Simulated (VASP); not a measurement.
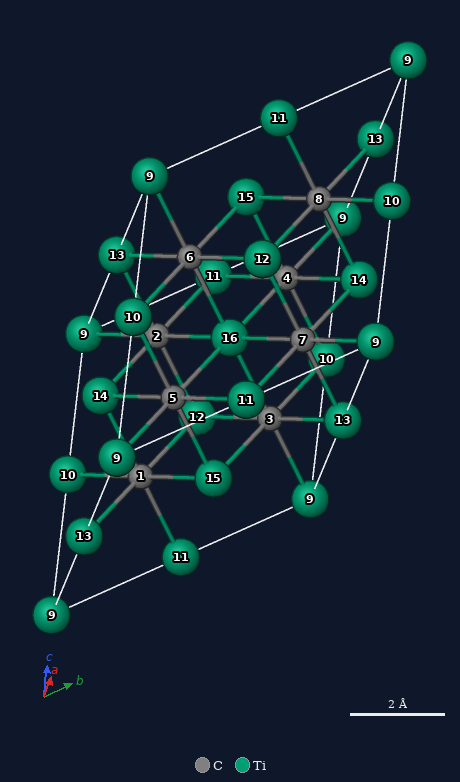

*The input geometry (ball-and-stick view of the cell of the calculation, seen at an oblique angle; atoms are numbered from 1 in the order of the input).*

Run report: TiC, core levels calculation (part 1 of 2)

TiC (Fm-3m, 16 atoms in the cell), computed with Kohn-Sham DFT of a periodic cell, PBEsol, VASP PAW PBE potentials, recommended, no spin polarisation (VASP 6.6.1).

The structure derives from an entry of the Crystallography Open Database.

## INCAR
```
SYSTEM = TiC
ALGO = Normal
CLL = 0
CLN = 1
CLNT = 1
CLZ = 1
EDIFF = 1E-6
ENCUT = 300
GGA = PS
ICORELEVEL = 2
ISIF = 2
ISMEAR = 1
KPAR = 4
LASPH = .True.
LCHARG = .False.
LREAL = .False.
LWAVE = .False.
NELECT = 129.0
NELM = 100
PREC = Accurate
SIGMA = 0.1
```

## KPOINTS
```
k-points
0
Gamma
  6 6 6
  0 0 0
```

## POSCAR
```
TiC
1.0
    0.0000000000      4.3186000000      4.3186000000
    4.3186000000      0.0000000000      4.3186000000
    4.3186000000      4.3186000000      0.0000000000
C C Ti
1 7 8
Direct
    0.2500000000      0.2500000000      0.2500000000
    0.2500000000      0.2500000000      0.7500000000
    0.2500000000      0.7500000000      0.2500000000
    0.2500000000      0.7500000000      0.7500000000
    0.7500000000      0.2500000000      0.2500000000
    0.7500000000      0.2500000000      0.7500000000
    0.7500000000      0.7500000000      0.2500000000
    0.7500000000      0.7500000000      0.7500000000
    0.0000000000      0.0000000000      0.0000000000
    0.0000000000      0.0000000000      0.5000000000
    0.0000000000      0.5000000000      0.0000000000
    0.0000000000      0.5000000000      0.5000000000
    0.5000000000      0.0000000000      0.0000000000
    0.5000000000      0.0000000000      0.5000000000
    0.5000000000      0.5000000000      0.0000000000
    0.5000000000      0.5000000000      0.5000000000
```

Hardware: 4 threads of Intel Xeon (Granite Rapids), 64 GiB of memory available, shared host.

Run as:
```bash
cat potpaw_PBE.64/C/POTCAR potpaw_PBE.64/C/POTCAR potpaw_PBE.64/Ti_sv/POTCAR > POTCAR
mpirun -np 4 vasp_std > vasp.out
```

## OSZICAR
```
N       E                     dE             d eps       ncg     rms          rms(c)
DAV:   1     0.146558549437E+04    0.14656E+04   -0.43401E+04  2464   0.147E+03
DAV:   2     0.259566743614E+02   -0.14396E+04   -0.13916E+04  2464   0.521E+02
DAV:   3    -0.248003622945E+03   -0.27396E+03   -0.26597E+03  3550   0.198E+02
DAV:   4    -0.271817175376E+03   -0.23814E+02   -0.23720E+02  3456   0.578E+01
DAV:   5    -0.273225696199E+03   -0.14085E+01   -0.14080E+01  3792   0.125E+01    0.632E+01
DAV:   6    -0.216419001906E+03    0.56807E+02   -0.37676E+02  3386   0.936E+01    0.171E+01
DAV:   7    -0.215696779030E+03    0.72222E+00   -0.63419E+01  3288   0.303E+01    0.122E+01
DAV:   8    -0.215489729360E+03    0.20705E+00   -0.24238E+00  3424   0.926E+00    0.779E+00
DAV:   9    -0.215543492305E+03   -0.53763E-01   -0.15357E+00  3304   0.631E+00    0.246E+00
DAV:  10    -0.215484157363E+03    0.59335E-01   -0.52597E-01  3568   0.618E+00    0.140E+00
DAV:  11    -0.215482429552E+03    0.17278E-02   -0.25664E-01  3256   0.235E+00    0.582E-01
DAV:  12    -0.215479060053E+03    0.33695E-02   -0.82399E-02  3403   0.119E+00    0.272E-01
DAV:  13    -0.215478250479E+03    0.80957E-03   -0.14136E-02  3360   0.502E-01    0.101E-01
DAV:  14    -0.215478050276E+03    0.20020E-03   -0.21614E-03  3707   0.180E-01    0.344E-02
DAV:  15    -0.215478062784E+03   -0.12508E-04   -0.25126E-04  3224   0.507E-02    0.410E-02
DAV:  16    -0.215478036927E+03    0.25857E-04   -0.51893E-05  3230   0.234E-02    0.203E-02
DAV:  17    -0.215478032652E+03    0.42751E-05   -0.38410E-05  2784   0.216E-02    0.471E-03
DAV:  18    -0.215478032751E+03   -0.99468E-07   -0.32153E-06  2448   0.725E-03
   1 F= -.21547803E+03 E0= -.21547747E+03  d E =-.169303E-02
```

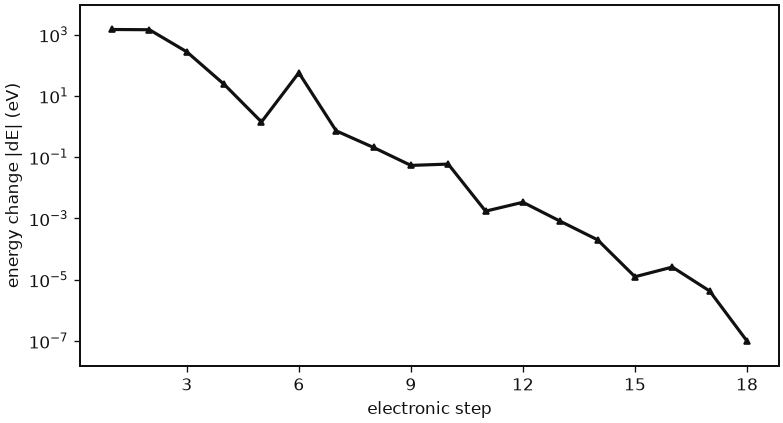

*Convergence of the self-consistent field: energy change |dE| against the electronic step.*

It takes 18 electronic steps. The density is held fixed in the first few steps, and dE rises again when its update begins.

## Parts of OUTCAR
```
SYSTEM = TiC
   EDIFF = 1E-6
   ENCUT = 300
   GGA = PS
   ISIF = 2
   ISMEAR = 1
   LASPH = .True.
   LREAL = .False.
   NELECT = 129.0
   NELM = 100
   PREC = Accurate

 ion  position               nearest neighbor table
   1  0.250  0.250  0.250-  10 2.16  11 2.16  12 2.16  13 2.16  14 2.16  15 2.16
   2  0.250  0.250  0.750-   9 2.16  11 2.16  12 2.16  13 2.16  14 2.16  16 2.16
   3  0.250  0.750  0.250-   9 2.16  10 2.16  12 2.16  13 2.16  15 2.16  16 2.16
   4  0.250  0.750  0.750-   9 2.16  10 2.16  11 2.16  14 2.16  15 2.16  16 2.16
   5  0.750  0.250  0.250-   9 2.16  10 2.16  11 2.16  14 2.16  15 2.16  16 2.16
   6  0.750  0.250  0.750-   9 2.16  10 2.16  12 2.16  13 2.16  15 2.16  16 2.16
   7  0.750  0.750  0.250-   9 2.16  11 2.16  12 2.16  13 2.16  14 2.16  16 2.16
   8  0.750  0.750  0.750-  10 2.16  11 2.16  12 2.16  13 2.16  14 2.16  15 2.16
   9  0.000  0.000  0.000-   2 2.16   3 2.16   4 2.16   5 2.16   6 2.16   7 2.16
  10  0.000  0.000  0.500-   1 2.16   3 2.16   4 2.16   5 2.16   6 2.16   8 2.16
  11  0.000  0.500  0.000-   1 2.16   2 2.16   4 2.16   5 2.16   7 2.16   8 2.16
  12  0.000  0.500  0.500-   1 2.16   2 2.16   3 2.16   6 2.16   7 2.16   8 2.16
  13  0.500  0.000  0.000-   1 2.16   2 2.16   3 2.16   6 2.16   7 2.16   8 2.16
  14  0.500  0.000  0.500-   1 2.16   2 2.16   4 2.16   5 2.16   7 2.16   8 2.16
  15  0.500  0.500  0.000-   1 2.16   3 2.16   4 2.16   5 2.16   6 2.16   8 2.16
  16  0.500  0.500  0.500-   2 2.16   3 2.16   4 2.16   5 2.16   6 2.16   7 2.16

  LATTYP: Found a face centered cubic cell.
 ALAT       =     8.6372000000

  Lattice vectors:

 A1 = (   0.0000000000,   4.3186000000,   4.3186000000)
 A2 = (   4.3186000000,   0.0000000000,   4.3186000000)
 A3 = (   4.3186000000,   4.3186000000,   0.0000000000)

Analysis of symmetry for initial positions (statically):
=====================================================================
 Subroutine PRICEL returns:
 Original cell was already a primitive cell.

 Routine SETGRP: Setting up the symmetry group for a
 face centered cubic supercell.

 Subroutine GETGRP returns: Found 48 space group operations
 (whereof 24 operations were pure point group operations)
 out of a pool of 48 trial point group operations.

The static configuration has the point symmetry T_d .
 The point group associated with its full space group is O_h .

Analysis of symmetry for dynamics (positions and initial velocities):
=====================================================================
 Subroutine PRICEL returns:
 Original cell was already a primitive cell.

 Routine SETGRP: Setting up the symmetry group for a
 face centered cubic supercell.

 Subroutine GETGRP returns: Found 48 space group operations
 (whereof 24 operations were pure point group operations)
 out of a pool of 48 trial point group operations.

The dynamic configuration has the point symmetry T_d .
 The point group associated with its full space group is O_h .

 Subroutine INISYM returns: Found 48 space group operations
 (whereof 24 operations are pure point group operations),
 and found     1 'primitive' translations

----------------------------------------------------------------------------------------

                                     Primitive cell

  volume of cell :     161.0864

  direct lattice vectors                    reciprocal lattice vectors
     0.000000000  4.318600000  4.318600000    -0.115778261  0.115778261  0.115778261
     4.318600000  0.000000000  4.318600000     0.115778261 -0.115778261  0.115778261
     4.318600000  4.318600000  0.000000000     0.115778261  0.115778261 -0.115778261

  length of vectors
     6.107422690  6.107422690  6.107422690     0.200533831  0.200533831  0.200533831

  position of ions in fractional coordinates (direct lattice)
     0.250000000  0.250000000  0.250000000
     0.250000000  0.250000000  0.750000000
     0.250000000  0.750000000  0.250000000
     0.250000000  0.750000000  0.750000000
     0.750000000  0.250000000  0.250000000
     0.750000000  0.250000000  0.750000000
     0.750000000  0.750000000  0.250000000
     0.750000000  0.750000000  0.750000000
     0.000000000  0.000000000  0.000000000
     0.000000000  0.000000000  0.500000000
     0.000000000  0.500000000  0.000000000
     0.000000000  0.500000000  0.500000000
     0.500000000  0.000000000  0.000000000
     0.500000000  0.000000000  0.500000000
     0.500000000  0.500000000  0.000000000
     0.500000000  0.500000000  0.500000000

  ion indices of the primitive-cell ions
   primitive index   ion index
                 1           1
                 2           2
                 3           3
                 4           4
                 5           5
                 6           6
                 7           7
                 8           8
                 9           9
                10          10
                11          11
                12          12
                13          13
                14          14
                15          15
                16          16

----------------------------------------------------------------------------------------

 KPOINTS: k-points

Automatic generation of k-mesh.
 Grid dimensions read from file:
 generate k-points for:    6    6    6

 Generating k-lattice:

  Cartesian coordinates                     Fractional coordinates (reciprocal lattice)
    -0.019296377  0.019296377  0.019296377     0.166666667  0.000000000  0.000000000
     0.019296377 -0.019296377  0.019296377     0.000000000  0.166666667  0.000000000
     0.019296377  0.019296377 -0.019296377     0.000000000  0.000000000  0.166666667

  Length of vectors
     0.033422305  0.033422305  0.033422305

  Shift w.r.t. Gamma in fractional coordinates (k-lattice)
     0.000000000  0.000000000  0.000000000

 Subroutine IBZKPT returns following result:
 ===========================================

 Found     16 irreducible k-points:

 Following reciprocal coordinates:
            Coordinates               Weight
  0.000000  0.000000  0.000000      1.000000
  0.166667  0.000000  0.000000      8.000000
  0.333333  0.000000  0.000000      8.000000
  0.500000  0.000000  0.000000      4.000000
  0.166667  0.166667  0.000000      6.000000
  0.333333  0.166667  0.000000     24.000000
  0.500000  0.166667  0.000000     24.000000
 -0.333333  0.166667  0.000000     24.000000
 -0.166667  0.166667  0.000000     12.000000
  0.333333  0.333333  0.000000      6.000000
  0.500000  0.333333  0.000000     24.000000
 -0.333333  0.333333  0.000000     12.000000
  0.500000  0.500000  0.000000      3.000000
  0.500000  0.333333  0.166667     24.000000
 -0.333333  0.333333  0.166667     24.000000
 -0.333333  0.500000  0.166667     12.000000
   k-points           NKPTS =     16   k-points in BZ     NKDIM =     16   number of bands    NBANDS=     77
   number of dos      NEDOS =    301   number of ions     NIONS =     16
   total plane-waves  NPLWV =  46656
   dimension x,y,z NGX =    36 NGY =   36 NGZ =   36
   dimension x,y,z NGXF=    72 NGYF=   72 NGZF=   72
   ions per type =               1   7   8
   NGX,Y,Z   is equivalent  to a cutoff of   9.80,  9.80,  9.80 a.u.
   NGXF,Y,Z  is equivalent  to a cutoff of  19.60, 19.60, 19.60 a.u.
 SYSTEM =  TiC
   PREC   = accura    normal or accurate (medium, high low for compatibility)
   ISTART =      0    job   : 0-new  1-cont  2-samecut
   ICHARG =      2    charge: 1-file 2-atom 10-const
   ISPIN  =      1    spin polarized calculation?
   LNONCOLLINEAR =      F non collinear calculations
   LSORBIT =      F    spin-orbit coupling
   LASPH  =      T    aspherical Exc in radial PAW
   ENCUT  =  300.0 eV  22.05 Ry    4.70 a.u.   8.63  8.63  8.63*2*pi/ulx,y,z
   NELM   =    100;   NELMIN=  2; NELMDL= -5     # of ELM steps
   EDIFF  = 0.1E-05   stopping-criterion for ELM
   LREAL  =      F    real-space projection
   EDIFFG = 0.1E-04   stopping-criterion for IOM
   NSW    =      0    number of steps for IOM
   IBRION =     -1    ionic relax: 0-MD 1-quasi-New 2-CG
   NFREE  =      0    steps in history (QN), initial steepest desc. (CG)
   ISIF   =      2    stress and relaxation
   ISYM   =      2    0-nonsym 1-usesym 2-fastsym
   POTIM  = 0.5000    time-step for ionic-motion
   TEBEG  =    0.0;   TEEND  =   0.0 temperature during run
   PSTRESS=    0.0 pullay stress
   NELECT =     129.0000    total number of electrons
   NUPDOWN=      -1.0000    fix difference up-down
   EMIN   =  10.00;   EMAX   =-10.00  energy-range for DOS
   EFERMI =   0.00;   METHOD = LEGACY
   ISMEAR =     1;   SIGMA  =   0.10  broadening in eV -4-tet -1-fermi 0-gaus
   EFERMI_NEDOS =   21; number of points for ismear=-14 and -15
   IALGO  =     38    algorithm
   IMIX   =      4    mixing-type and parameters
     AMIX     =   0.40;   BMIX     =  1.00
     AMIX_MAG =   1.60;   BMIX_MAG =  1.00
  volume/ion in A,a.u.               =      10.07        67.94
  Fermi-wavevector in a.u.,A,eV,Ry     =   1.520262  2.872878 31.445735  2.311196
  Thomas-Fermi vector in A             =   2.629136
   LORBIT       =      0    0 simple, 1 ext, 2 COOP (PROOUT), +10 PAW based schemes
   GGA     = PS    functional components
   LHFCALC =     F    Hartree Fock is set to
   AEXX    =    0.0000 exact exchange contribution
   IVDW    =     0    specifies the selected vdW correction
   LEPSILON=     F    determine dielectric tensor
   LRPA    =     F    only Hartree local field effects (RPA)
 non-spin polarized calculation
 Methfessel and Paxton  Order N= 1 SIGMA  =   0.10
  energy-cutoff  :      300.00
  volume of cell :      161.09
 maximum number of plane-waves:      1932
 NGX is ok and might be reduce to    36
   NGX = 17   NGY = 17   NGZ = 17

 number of electron     129.0000037 magnetization

 Free energy of the ion-electron system (eV)
  ---------------------------------------------------
  ext. energy  EPLUGINS =         0.00000000
  ---------------------------------------------------
  free energy    TOTEN  =      -215.47803275 eV

  energy without entropy =     -215.47633972  energy(sigma->0) =     -215.47746841

 the core state eigenenergies are
   1-  1s   -303.9973
   2-  1s   -255.8723
   3-  1s   -255.8723
   4-  1s   -255.8723
   5-  1s   -255.8723
   6-  1s   -255.8723
   7-  1s   -255.8723
   8-  1s   -255.7971
   9-  1s  -4853.0026  2s   -521.7129  2p   -428.9953
  10-  1s  -4853.2973  2s   -522.0149  2p   -429.2969
  11-  1s  -4853.2973  2s   -522.0149  2p   -429.2969
  12-  1s  -4853.2973  2s   -522.0149  2p   -429.2969
  13-  1s  -4853.2973  2s   -522.0149  2p   -429.2969
  14-  1s  -4853.2973  2s   -522.0149  2p   -429.2969
  15-  1s  -4853.2973  2s   -522.0149  2p   -429.2969
  16-  1s  -4853.0026  2s   -521.7129  2p   -428.9953

 E-fermi :   9.6997     XC(G=0): -12.9195     alpha+bet :-19.0937

 val. band max:        9.6739777213   @ k =  -0.1667   0.1667   0.0000
 cond. band min:       9.7344484757   @ k =   0.5000   0.3333   0.0000
 fundamental gap:      0.0604707544
 Fermi energy:         9.6996920643

 k-point     1 :       0.0000    0.0000    0.0000
  band No.  band energies     occupation
      1     -46.9635      2.00000
      2     -46.9040      2.00000
      3     -46.9040      2.00000
      4     -46.9040      2.00000
      5     -46.8779      2.00000
      6     -46.8779      2.00000
      7     -46.6450      2.00000
      8     -46.6387      2.00000
      9     -23.6974      2.00000
     10     -23.5667      2.00000
     11     -23.5667      2.00000
     12     -23.5667      2.00000
     13     -23.5491      2.00000
     14     -23.5491      2.00000
     15     -23.5491      2.00000
     16     -23.2754      2.00000
     17     -23.2754      2.00000
     18     -23.2754      2.00000
     19     -23.2382      2.00000
     20     -23.2382      2.00000
     21     -23.2382      2.00000
     22     -23.2203      2.00000
     23     -23.2203      2.00000
     24     -23.1496      2.00000
     25     -23.1496      2.00000
     26     -23.1496      2.00000
     27     -22.9906      2.00000
     28     -22.9906      2.00000
     29     -22.9906      2.00000
     30     -22.9791      2.00000
     31     -22.9791      2.00000
     32     -22.9791      2.00000
     33      -3.7130      2.00000
     34      -2.0716      2.00000
     35      -0.6810      2.00000
     36      -0.6810      2.00000
     37      -0.0005      2.00000
     38       0.5643      2.00000
     39       0.5643      2.00000
     40       0.5643      2.00000
     41       3.2797      2.00000
     42       3.2797      2.00000
     43       3.2797      2.00000
     44       3.5723      2.00000
     45       5.5004      2.00000
     46       5.5004      2.00000
     47       5.5004      2.00000
     48       6.2151      2.00000
     49       6.2151      2.00000
     50       6.2151      2.00000
     51       6.4907      2.00000
     52       6.4907      2.00000
     53       6.4907      2.00000
     54       6.5760      2.00000
     55       6.5760      2.00000
     56       7.7058      2.00000
     57       7.7058      2.00000
     58       7.7058      2.00000
     59       8.8598      2.00000
     60       8.8598      2.00000
     61       8.8598      2.00000
     62       9.4704      2.00555
     63       9.4704      2.00555
     64       9.4704      2.00555
     65      10.0568     -0.00001
     66      10.0568     -0.00001
     67      10.0568     -0.00001
     68      10.9080     -0.00000
     69      10.9080     -0.00000
     70      10.9080     -0.00000
     71      11.1278     -0.00000
     72      11.1278     -0.00000
     73      12.1199      0.00000
     74      12.1711      0.00000
     75      12.1793      0.00000
     76      12.2759      0.00000
```

Time and hardware: the VASP run behind this (16 atoms in its input) took 18 s (wall time) on 4 MPI ranks of Intel Xeon 6975P-C (Granite Rapids). The machine was shared with other jobs.
